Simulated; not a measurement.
# SiO2: the cost of one run

Computed with an electronic-structure code (DFT LDA, scalar-relativistic, plane waves, PAW, unless a step's input says otherwise).

## 1. The starting structure

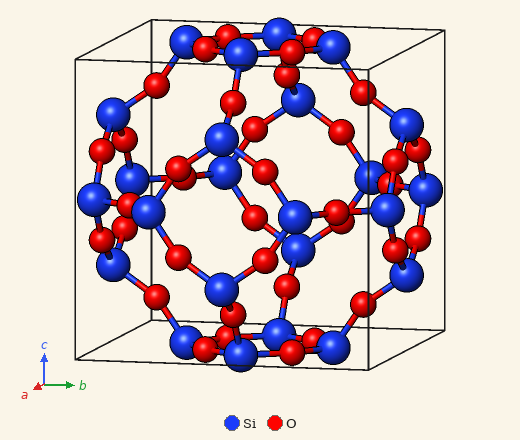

The starting structure, seen slightly off an axis (silicon blue, oxygen red). Atoms on the faces are drawn again on the opposite ones. The cell drawn here is the conventional one.

Structure file:

```
CELL_PARAMETERS angstrom
-4.45561 4.45561 4.45561
4.45561 -4.45561 4.45561
4.45561 4.45561 -4.45561
ATOMIC_POSITIONS crystal
Si 0.50000 0.25000 0.75000
Si 0.50000 0.75000 0.25000
Si 0.25000 0.75000 0.50000
Si 0.75000 0.25000 0.50000
Si 0.25000 0.50000 0.75000
Si 0.75000 0.50000 0.25000
O 0.35230 0.00000 0.64770
O 0.64770 0.64770 0.29540
O 0.35230 0.64770 0.00000
O 0.35230 0.70460 0.35230
O 0.64770 0.29540 0.64770
O 0.00000 0.35230 0.64770
O 0.70460 0.35230 0.35230
O 0.64770 0.35230 0.00000
O 0.00000 0.64770 0.35230
O 0.29540 0.64770 0.64770
O 0.35230 0.35230 0.70460
O 0.64770 0.00000 0.35230
```

It goes back to an entry of the Materials Project, which need not be the stable form.

This cell was relaxed beforehand with the same method: volume 19.66 Å³/atom, gap on the mesh 5.51 eV.

## 2. The cell as listed, for comparison

Input file input.yaml:

```yaml
crystal:
  lattice:
    - [-4.469619345, 4.469619345, 4.469619345]
    - [4.469619345, -4.469619345, 4.469619345]
    - [4.469619345, 4.469619345, -4.469619345]
  atoms:
    - { symbol: Si, position: [0.5, 0.25, 0.75] }
    - { symbol: Si, position: [0.5, 0.75, 0.25] }
    - { symbol: Si, position: [0.25, 0.75, 0.5] }
    - { symbol: Si, position: [0.75, 0.25, 0.5] }
    - { symbol: Si, position: [0.25, 0.5, 0.75] }
    - { symbol: Si, position: [0.75, 0.5, 0.25] }
    - { symbol: O, position: [0.35252394, 0.0, 0.64747606] }
    - { symbol: O, position: [0.64747606, 0.64747606, 0.29495212] }
    - { symbol: O, position: [0.35252394, 0.64747606, 0.0] }
    - { symbol: O, position: [0.35252394, 0.70504788, 0.35252394] }
    - { symbol: O, position: [0.64747606, 0.29495212, 0.64747606] }
    - { symbol: O, position: [0.0, 0.35252394, 0.64747606] }
    - { symbol: O, position: [0.70504788, 0.35252394, 0.35252394] }
    - { symbol: O, position: [0.64747606, 0.35252394, 0.0] }
    - { symbol: O, position: [0.0, 0.64747606, 0.35252394] }
    - { symbol: O, position: [0.29495212, 0.64747606, 0.64747606] }
    - { symbol: O, position: [0.35252394, 0.35252394, 0.70504788] }
    - { symbol: O, position: [0.64747606, 0.0, 0.35252394] }
basis:
  ecutwfc: 420
kpoints:
  mp_grid: { grid: [4, 4, 4] }
hamiltonian:
  xc: lda
scf:
  occupations: { method: gaussian, width: 0.02 }
output:
  forces: true
  stress: true
  eigenvalues: true
  populations: true
```

Command:

```console
> dft run input.yaml --threads 4 --pin off --max-ram 10240MiB --backend cpu --events-out ev --progress --plain --runs-dir out
```

What time and memory should one allow on 4 threads of Oxide Virtual Turin-like (Zen 5), shared host?

About 4 s, with a peak of 0.9 GiB.
